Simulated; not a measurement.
**Fluoranthene (C16H10): single points with varied inputs**

How do the results and run time of fluoranthene (C16H10) respond when the settings are drawn wide?

Computed with an electronic-structure code, Gaussian basis. Level: the settings change from run to run.

4 further runs of the same task are left out: 4 that didn't finish.

## (1) The geometry

The geometry comes from an earlier relaxation with PBE-D4/def2-SVP; it is a stationary point, not always the lowest conformer.

SMILES `c1ccc2c(c1)-c1cccc3cccc-2c13`, 26 atoms, charge 0, spin multiplicity 1.

Atoms are counted from 1 here; the program's logs count them from 0.

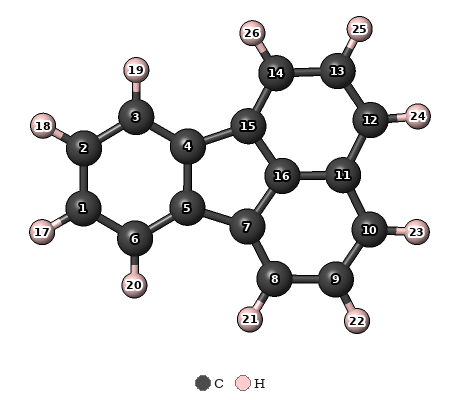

The geometry (carbon dark grey, hydrogen pink); atoms are numbered from 1 in the order of the file.

## (2) PBE-QIDH/cc-pVDZ

Options: charge +1, multiplicity 2, atoms shaken by 0.03 Å, high accuracy, the search for lower states set to off.

Input file in.yaml:

```yaml
crystal:
  periodic: [false, false, false]
  atoms:
    - {symbol: C, position_ang: [3.697213, -0.711861, 0.207675]}
    - {symbol: C, position_ang: [3.721710, 0.684936, 0.212493]}
    - {symbol: C, position_ang: [2.467985, 1.403302, 0.171236]}
    - {symbol: C, position_ang: [1.237466, 0.695866, 0.110567]}
    - {symbol: C, position_ang: [1.289076, -0.729607, 0.065337]}
    - {symbol: C, position_ang: [2.506187, -1.449503, 0.158576]}
    - {symbol: C, position_ang: [-0.143623, -1.160789, -0.016625]}
    - {symbol: C, position_ang: [-0.758664, -2.441018, 0.014265]}
    - {symbol: C, position_ang: [-2.238083, -2.435908, -0.065852]}
    - {symbol: C, position_ang: [-2.915388, -1.201710, -0.156020]}
    - {symbol: C, position_ang: [-2.311151, 0.037431, -0.173914]}
    - {symbol: C, position_ang: [-2.964146, 1.305430, -0.195667]}
    - {symbol: C, position_ang: [-2.122478, 2.488755, -0.181346]}
    - {symbol: C, position_ang: [-0.695003, 2.445544, -0.117410]}
    - {symbol: C, position_ang: [-0.136398, 1.184095, -0.023363]}
    - {symbol: C, position_ang: [-0.893466, 0.013940, -0.112037]}
    - {symbol: H, position_ang: [4.660442, -1.273524, 0.328725]}
    - {symbol: H, position_ang: [4.633405, 1.195560, 0.259536]}
    - {symbol: H, position_ang: [2.526449, 2.466183, 0.125536]}
    - {symbol: H, position_ang: [2.474969, -2.621855, 0.235516]}
    - {symbol: H, position_ang: [-0.233672, -3.387070, 0.061148]}
    - {symbol: H, position_ang: [-2.723620, -3.410134, -0.067302]}
    - {symbol: H, position_ang: [-4.097117, -1.285702, -0.220348]}
    - {symbol: H, position_ang: [-4.090903, 1.421347, -0.228845]}
    - {symbol: H, position_ang: [-2.679441, 3.399444, -0.248174]}
    - {symbol: H, position_ang: [-0.129907, 3.379674, -0.138191]}
basis:
  gaussian: {orbitals: cc-pVDZ}
total_charge: 1
magnetization: {spin_polarized: true, initial_magnetization: 1}
hamiltonian: {xc: {name: PBE-QIDH}}
accuracy: high
scf: {lower_state_search: off}
```

The run is started by

```
dft run in.yaml --threads 4 --pin off --events-out ev --progress --plain --max-ram 6963MiB
```

The log of the run:

```text
Functional definition: PBE-QIDH
  name "PBE-QIDH"
  cite "Brémond, Sancho-García, Pérez-Jiménez & Adamo, J. Chem. Phys. 141, 031101 (2014) doi:10.1063/1.4890314"
  cite "Perdew, Burke & Ernzerhof, Phys. Rev. Lett. 77, 3865 (1996) doi:10.1103/PhysRevLett.77.3865"
  parameter a = 3^(-1/3)
  parameter c = 1/3
  exchange = (1 - a)*pbe_x + a*exact_x
  correlation = (1 - c)*pbe_c + c*(mp2_os + mp2_ss)
these checks for a lower state are left out or cut short: stability, starts, cluster_reference, orbital_swaps, neighbouring_geometries, increment
6704 factors; integrals over basis functions are off by at most 2.7e-8 eV
mean field evaluation 1: about -16691.6747 eV, gradient 3.6e1 eV
mean field evaluation 2: about -16692.3242 eV, gradient 3.6e1 eV
mean field evaluation 4: about -16699.7447 eV, gradient 8.6e0 eV
mean field evaluation 8: about -16700.1680 eV, gradient 8.6e-1 eV
mean field evaluation 16: about -16700.1942 eV, gradient 6.3e-2 eV
mean field evaluation 32: about -16700.2477 eV, gradient 3.4e-5 eV
mean field -16700.24768765 eV, -613.7227826869 hartree, gradient 2.0e-8 eV, S^2 1.163418; 0 other end points of the search recorded, 0 dependent functions left out
16 core orbitals not correlated: weight in the atoms' cores, before any rotation towards them, 1.000 or more for the frozen orbitals, at most 0.000 for the correlated occupied ones
reference -16700.24768919 eV, -613.7227827432 hartree; 37, 36 occupied and 221, 222 virtual orbitals, 6704 factors
second order -62.35530573 eV of doubles, -0.00000000 eV of singles
Total energy: -16721.03279110 eV, -614.4866211497 hartree
Checks for a lower state left out: stability, starts, cluster_reference, orbital_swaps, neighbouring_geometries, increment
```

It took 1.8 min on 4 threads of Arm Neoverse V1, shared host; peak memory 3.1 GiB.

⟨S²⟩ 1.163. The spin excess of 0.41 shows a contaminated determinant.

## (3) PBE-QIDH/6-31++G**

This run has coordinates scaled by 0.92, a grid of angular degree 11, finite nuclei.

Input file in.yaml:

```yaml
crystal:
  periodic: [false, false, false]
  atoms:
    - {symbol: C, position_ang: [3.388946, -0.682288, 0.216369]}
    - {symbol: C, position_ang: [3.403794, 0.611173, 0.194736]}
    - {symbol: C, position_ang: [2.300902, 1.285117, 0.116996]}
    - {symbol: C, position_ang: [1.183470, 0.648074, 0.060382]}
    - {symbol: C, position_ang: [1.168320, -0.673008, 0.081779]}
    - {symbol: C, position_ang: [2.270981, -1.333128, 0.159640]}
    - {symbol: C, position_ang: [-0.123831, -1.080306, 0.011693]}
    - {symbol: C, position_ang: [-0.725313, -2.209526, -0.004186]}
    - {symbol: C, position_ang: [-2.035975, -2.225451, -0.084723]}
    - {symbol: C, position_ang: [-2.736808, -1.152298, -0.144142]}
    - {symbol: C, position_ang: [-2.146060, 0.022533, -0.130052]}
    - {symbol: C, position_ang: [-2.709382, 1.209583, -0.184505]}
    - {symbol: C, position_ang: [-1.984084, 2.267712, -0.158604]}
    - {symbol: C, position_ang: [-0.673919, 2.224104, -0.080285]}
    - {symbol: C, position_ang: [-0.098889, 1.082438, -0.024839]}
    - {symbol: C, position_ang: [-0.849475, 0.008829, -0.051484]}
    - {symbol: H, position_ang: [4.262002, -1.191435, 0.276715]}
    - {symbol: H, position_ang: [4.288240, 1.101886, 0.240011]}
    - {symbol: H, position_ang: [2.319637, 2.297472, 0.100183]}
    - {symbol: H, position_ang: [2.266870, -2.345640, 0.176836]}
    - {symbol: H, position_ang: [-0.217009, -3.084282, 0.041677]}
    - {symbol: H, position_ang: [-2.507911, -3.121450, -0.095599]}
    - {symbol: H, position_ang: [-3.746488, -1.207361, -0.204340]}
    - {symbol: H, position_ang: [-3.717565, 1.286003, -0.246482]}
    - {symbol: H, position_ang: [-2.435005, 3.173397, -0.203967]}
    - {symbol: H, position_ang: [-0.145418, 3.087867, -0.063809]}
basis:
  gaussian: {orbitals: "6-31++G**", final_grid: {core_spheres: 5, valence_spheres: 4, degree: 11}, nuclear_model: gaussian}
hamiltonian: {xc: {name: PBE-QIDH}}
scf: {omitted_lower_state_checks: [starts]}
output: {forces: true}
```

Launched as before.

The log of the run:

```text
Functional definition: PBE-QIDH
  name "PBE-QIDH"
  cite "Brémond, Sancho-García, Pérez-Jiménez & Adamo, J. Chem. Phys. 141, 031101 (2014) doi:10.1063/1.4890314"
  cite "Perdew, Burke & Ernzerhof, Phys. Rev. Lett. 77, 3865 (1996) doi:10.1103/PhysRevLett.77.3865"
  parameter a = 3^(-1/3)
  parameter c = 1/3
  exchange = (1 - a)*pbe_x + a*exact_x
  correlation = (1 - c)*pbe_c + c*(mp2_os + mp2_ss)
these checks for a lower state are left out or cut short: starts
3177 factors; integrals over basis functions are off by at most 1.5e-3 eV
mean field evaluation 1: about -16685.9993 eV, gradient 8.0e1 eV
mean field evaluation 2: about -16686.5121 eV, gradient 8.0e1 eV
mean field evaluation 4: about -16701.6538 eV, gradient 1.4e1 eV
mean field evaluation 8: about -16702.0985 eV, gradient 2.7e-1 eV
mean field evaluation 16: about -16702.0988 eV, gradient 3.2e-4 eV
mean field -16702.09876546 eV, -613.7908085413 hartree, gradient 3.9e-6 eV, S^2 0.000000; 0 other end points of the search recorded, 5 dependent functions left out
16 core orbitals not correlated: weight in the atoms' cores, before any rotation towards them, 1.000 or more for the frozen orbitals, at most 0.000 for the correlated occupied ones
reference -16702.09881830 eV, -613.7908104832 hartree; 37, 37 occupied and 306, 306 virtual orbitals, 3177 factors
second order -63.51724046 eV of doubles, -0.00000000 eV of singles
the calculation of the forces begins
Total energy: -16723.27123178 eV, -614.5688823277 hartree
Atom 0 at     3.388946    -0.682288     0.216369 Å, force     3.059870    -1.908418     0.214466 eV/Å
Atom 1 at     3.403794     0.611173     0.194736 Å, force     3.103071     1.843597     0.157955 eV/Å
Atom 2 at     2.300902     1.285117     0.116996 Å, force     0.255514     3.590156    -0.046635 eV/Å
Atom 3 at     1.183470     0.648074     0.060382 Å, force    -0.511725     0.982489    -0.052067 eV/Å
Atom 4 at     1.168320    -0.673008     0.081779 Å, force    -0.535789    -0.972017    -0.009050 eV/Å
Atom 5 at     2.270981    -1.333128     0.159640 Å, force     0.174996    -3.594888     0.072692 eV/Å
Atom 6 at    -0.123831    -1.080306     0.011693 Å, force     1.386120    -0.911627     0.092508 eV/Å
Atom 7 at    -0.725313    -2.209526    -0.004186 Å, force     1.546666    -3.232452     0.149159 eV/Å
Atom 8 at    -2.035975    -2.225451    -0.084723 Å, force    -1.223133    -3.212209    -0.012475 eV/Å
Atom 9 at    -2.736808    -1.152298    -0.144142 Å, force    -3.430061     0.184638    -0.211955 eV/Å
Atom 10 at    -2.146060     0.022533    -0.130052 Å, force    -1.138080     0.011534    -0.068459 eV/Å
Atom 11 at    -2.709382     1.209583    -0.184505 Å, force    -3.434774    -0.111027    -0.203263 eV/Å
Atom 12 at    -1.984084     2.267712    -0.158604 Å, force    -1.147578     3.236403    -0.132075 eV/Å
Atom 13 at    -0.673919     2.224104    -0.080285 Å, force     1.619942     3.199676     0.041978 eV/Å
Atom 14 at    -0.098889     1.082438    -0.024839 Å, force     1.406351     0.881704     0.072545 eV/Å
Atom 15 at    -0.849475     0.008829    -0.051484 Å, force    -0.709039     0.007591    -0.040441 eV/Å
Atom 16 at     4.262002    -1.191435     0.276715 Å, force     2.742145    -1.584731     0.193387 eV/Å
Atom 17 at     4.288240     1.101886     0.240011 Å, force     2.777775     1.527381     0.140448 eV/Å
Atom 18 at     2.319637     2.297472     0.100183 Å, force     0.093862     3.219515    -0.049221 eV/Å
Atom 19 at     2.266870    -2.345640     0.176836 Å, force     0.019372    -3.220771     0.055899 eV/Å
Atom 20 at    -0.217009    -3.084282     0.041677 Å, force     1.598334    -2.784257     0.145958 eV/Å
Atom 21 at    -2.507911    -3.121450    -0.095599 Å, force    -1.507583    -2.795642    -0.043476 eV/Å
Atom 22 at    -3.746488    -1.207361    -0.204340 Å, force    -3.185182    -0.142751    -0.188673 eV/Å
Atom 23 at    -3.717565     1.286003    -0.246482 Å, force    -3.181018     0.209443    -0.195417 eV/Å
Atom 24 at    -2.435005     3.173397    -0.203967 Å, force    -1.442619     2.826858    -0.134630 eV/Å
Atom 25 at    -0.145418     3.087867    -0.063809 Å, force     1.662564     2.749807     0.050843 eV/Å
Dipole moment:    -0.077038     0.000806    -0.004961 e Å
Checks for a lower state left out: starts
```

Wall time 1.8 min (4 threads of Arm Neoverse V1, shared host); peak memory 2.6 GiB.

Largest force 3.613 eV/Å, dipole 0.37 D.

## (4) LC-wPBE/cc-pVDZ

This run has atoms shaken by 0.08 Å, a grid of angular degree 23.

Input file in.yaml:

```yaml
crystal:
  periodic: [false, false, false]
  atoms:
    - {symbol: C, position_ang: [3.765688, -0.865194, 0.329018]}
    - {symbol: C, position_ang: [3.558821, 0.596264, 0.193818]}
    - {symbol: C, position_ang: [2.370635, 1.381195, 0.111409]}
    - {symbol: C, position_ang: [1.326803, 0.695882, 0.119291]}
    - {symbol: C, position_ang: [1.091991, -0.720752, 0.045261]}
    - {symbol: C, position_ang: [2.399249, -1.297283, 0.167006]}
    - {symbol: C, position_ang: [-0.138820, -1.165711, -0.037451]}
    - {symbol: C, position_ang: [-0.781759, -2.426388, -0.045140]}
    - {symbol: C, position_ang: [-2.127275, -2.339912, -0.028757]}
    - {symbol: C, position_ang: [-3.174096, -1.224877, -0.090191]}
    - {symbol: C, position_ang: [-2.253419, 0.035040, -0.156471]}
    - {symbol: C, position_ang: [-2.936932, 1.319130, -0.167534]}
    - {symbol: C, position_ang: [-2.096385, 2.418156, -0.160126]}
    - {symbol: C, position_ang: [-0.694715, 2.229255, -0.068641]}
    - {symbol: C, position_ang: [-0.165414, 1.106220, -0.052635]}
    - {symbol: C, position_ang: [-0.818709, -0.148643, -0.052015]}
    - {symbol: H, position_ang: [4.747172, -1.446710, 0.331452]}
    - {symbol: H, position_ang: [4.786369, 1.112307, 0.260180]}
    - {symbol: H, position_ang: [2.395344, 2.508554, 0.191108]}
    - {symbol: H, position_ang: [2.447902, -2.638866, 0.110868]}
    - {symbol: H, position_ang: [-0.374750, -3.308307, 0.041689]}
    - {symbol: H, position_ang: [-2.629338, -3.399311, -0.129886]}
    - {symbol: H, position_ang: [-4.173496, -1.325368, -0.140738]}
    - {symbol: H, position_ang: [-4.030599, 1.512061, -0.421406]}
    - {symbol: H, position_ang: [-2.737001, 3.558510, -0.346798]}
    - {symbol: H, position_ang: [-0.138681, 3.323541, -0.169104]}
basis:
  gaussian: {orbitals: cc-pVDZ, final_grid: {core_spheres: 8, valence_spheres: 7, degree: 23}}
hamiltonian: {xc: {name: LC-wPBE}}
```

Same command.

The log of the run:

```text
Functional definition: LC-wPBE
  name "LC-wPBE"
  cite "Vydrov & Scuseria, J. Chem. Phys. 125, 234109 (2006) doi:10.1063/1.2409292"
  cite "Heyd & Scuseria, J. Chem. Phys. 120, 7274 (2004) doi:10.1063/1.1668634"
  cite "Ernzerhof & Perdew, J. Chem. Phys. 109, 3313 (1998) doi:10.1063/1.476928"
  cite "Perdew, Burke & Ernzerhof, Phys. Rev. Lett. 77, 3865 (1996) doi:10.1103/PhysRevLett.77.3865"
  parent pbe
  parameter omega = 0.4/bohr
  exchange = pbe_x_sr(omega) + exact_x_lr(omega)
  correlation = pbe_c
3460 factors; their error is unknown
995 factors; integrals over basis functions are off by at most 2.4e-5 eV
mean field evaluation 1: about -16727.4085 eV, gradient 4.6e1 eV
mean field evaluation 2: about -16730.7226 eV, gradient 3.3e1 eV
mean field evaluation 4: about -16733.5914 eV, gradient 3.6e0 eV
mean field evaluation 8: about -16733.6606 eV, gradient 1.1e-1 eV
mean field evaluation 16: about -16733.4907 eV, gradient 2.1e-3 eV
mean field -16733.49068616 eV, -614.9444403489 hartree, gradient 5.8e-5 eV, S^2 0.000000; 0 other end points of the search recorded, 0 dependent functions left out
reference -16733.49068617 eV, -614.9444403494 hartree; 53, 53 occupied and 221, 221 virtual orbitals, 3460 factors
Total energy: -16733.49068617 eV, -614.9444403494 hartree
```

Run time: 7.5 s. Hardware: 4 threads of Arm Neoverse V1, shared host; peak memory 1.1 GiB.

## (5) wB97X-V/STO-3G

This run has unrestricted orbitals, atoms shaken by 0.03 Å.

Input file in.yaml:

```yaml
crystal:
  periodic: [false, false, false]
  atoms:
    - {symbol: C, position_ang: [3.708828, -0.728232, 0.276480]}
    - {symbol: C, position_ang: [3.713545, 0.675779, 0.211606]}
    - {symbol: C, position_ang: [2.483936, 1.398844, 0.150556]}
    - {symbol: C, position_ang: [1.250034, 0.672739, 0.071584]}
    - {symbol: C, position_ang: [1.251173, -0.703092, 0.136801]}
    - {symbol: C, position_ang: [2.500589, -1.501242, 0.159772]}
    - {symbol: C, position_ang: [-0.162806, -1.212944, 0.002119]}
    - {symbol: C, position_ang: [-0.783977, -2.446066, -0.016357]}
    - {symbol: C, position_ang: [-2.244306, -2.380597, -0.108057]}
    - {symbol: C, position_ang: [-3.011242, -1.275407, -0.145999]}
    - {symbol: C, position_ang: [-2.361926, 0.016441, -0.115812]}
    - {symbol: C, position_ang: [-2.901787, 1.345623, -0.174259]}
    - {symbol: C, position_ang: [-2.128781, 2.434860, -0.182566]}
    - {symbol: C, position_ang: [-0.728335, 2.460554, -0.112994]}
    - {symbol: C, position_ang: [-0.103710, 1.176850, -0.009389]}
    - {symbol: C, position_ang: [-0.945663, -0.026806, -0.072301]}
    - {symbol: H, position_ang: [4.593022, -1.300448, 0.263424]}
    - {symbol: H, position_ang: [4.645347, 1.186861, 0.233615]}
    - {symbol: H, position_ang: [2.475577, 2.491425, 0.148205]}
    - {symbol: H, position_ang: [2.507951, -2.549846, 0.206045]}
    - {symbol: H, position_ang: [-0.271707, -3.429108, 0.027949]}
    - {symbol: H, position_ang: [-2.664471, -3.353562, -0.095392]}
    - {symbol: H, position_ang: [-4.081500, -1.317250, -0.244357]}
    - {symbol: H, position_ang: [-4.027184, 1.353276, -0.298246]}
    - {symbol: H, position_ang: [-2.658910, 3.503202, -0.236019]}
    - {symbol: H, position_ang: [-0.185264, 3.339142, -0.091453]}
basis:
  gaussian: {orbitals: STO-3G}
magnetization: {spin_polarized: true, initial_magnetization: 0}
hamiltonian: {xc: {name: wB97X-V}}
scf: {omitted_lower_state_checks: [starts]}
```

Launched as before.

The log of the run:

```text
Functional definition: wB97X-V
  name "wB97X-V"
  cite "Mardirossian & Head-Gordon, Phys. Chem. Chem. Phys. 16, 9904 (2014) doi:10.1039/C3CP54374A"
  cite "Becke, J. Chem. Phys. 107, 8554 (1997) doi:10.1063/1.475007"
  cite "Vydrov & Van Voorhis, J. Chem. Phys. 133, 244103 (2010) doi:10.1063/1.3521275"
  parameter omega = 0.3/bohr
  parameter cx = 0.167
  parameter cx1 = 0.603
  parameter cx2 = 1.194
  parameter css0 = 0.556
  parameter css1 = -0.257
  parameter cos0 = 1.219
  parameter cos1 = -1.850
  parameter b = 6.0
  parameter c = 0.01
  exchange = spin_sum(e_x_unif_sr(omega)*poly(b97_u_x, 1 - cx, cx1, cx2)) + cx*exact_x_sr(omega) + exact_x_lr(omega)
  correlation = spin_sum(e_c_pw_same_spin*poly(b97_u_same, css0, css1))
      + integral(e_c_pw_opposite_spin*poly(b97_u_opposite, cos0, cos1)) + vv10(b, c)
these checks for a lower state are left out or cut short: starts
1289 factors; integrals over basis functions are off by at most 4.7e-5 eV
433 factors; integrals over basis functions are off by at most 1.9e-6 eV
mean field evaluation 1: about -16546.7557 eV, gradient 1.1e1 eV
mean field evaluation 2: about -16547.7901 eV, gradient 2.6e0 eV
mean field evaluation 4: about -16547.8555 eV, gradient 2.7e-1 eV
mean field evaluation 8: about -16547.5311 eV, gradient 1.3e-2 eV
mean field evaluation 16: about -16547.5311 eV, gradient 3.8e-5 eV
mean field -16547.53110678 eV, -608.1105518549 hartree, gradient 3.8e-5 eV, S^2 0.000000; 0 other end points of the search recorded, 0 dependent functions left out
reference -16547.53110493 eV, -608.1105517866 hartree; 53, 53 occupied and 37, 37 virtual orbitals, 1289 factors
Total energy: -16547.53110493 eV, -608.1105517866 hartree
Checks for a lower state left out: starts
```

Run time: 21 s. Hardware: 4 threads of Arm Neoverse V1, shared host.

⟨S²⟩ 0.000.

## (6) The runs in one table

```csv
level,charge,multiplicity,geometry,functions,energy (eV),time
PBE-QIDH/cc-pVDZ,1,2,shaken,274,-16721.033,1.8 min
PBE-QIDH/6-31++G**,0,1,scaled,359,-16723.271,1.8 min
LC-wPBE/cc-pVDZ,0,1,shaken,274,-16733.491,7.5 s
wB97X-V/STO-3G,0,1,shaken,90,-16547.531,21 s
```

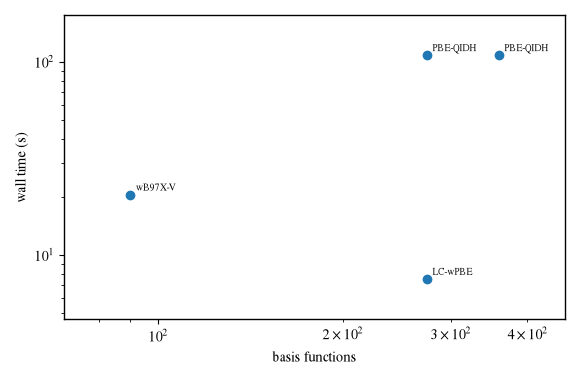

Wall time against the number of basis functions (shared host).

## (7) What came out

| quantity | value |
| --- | --- |
| runs | 4 |
| quickest | LC-wPBE/cc-pVDZ, 7.5 s |
| slowest | PBE-QIDH/cc-pVDZ, 1.8 min |

In words: The runs differ in state or geometry as well as level, so their energies can't be set against each other. PBE-QIDH/cc-pVDZ took 14 times as long as LC-wPBE/cc-pVDZ. The jobs differ in tasks and options as well as level.
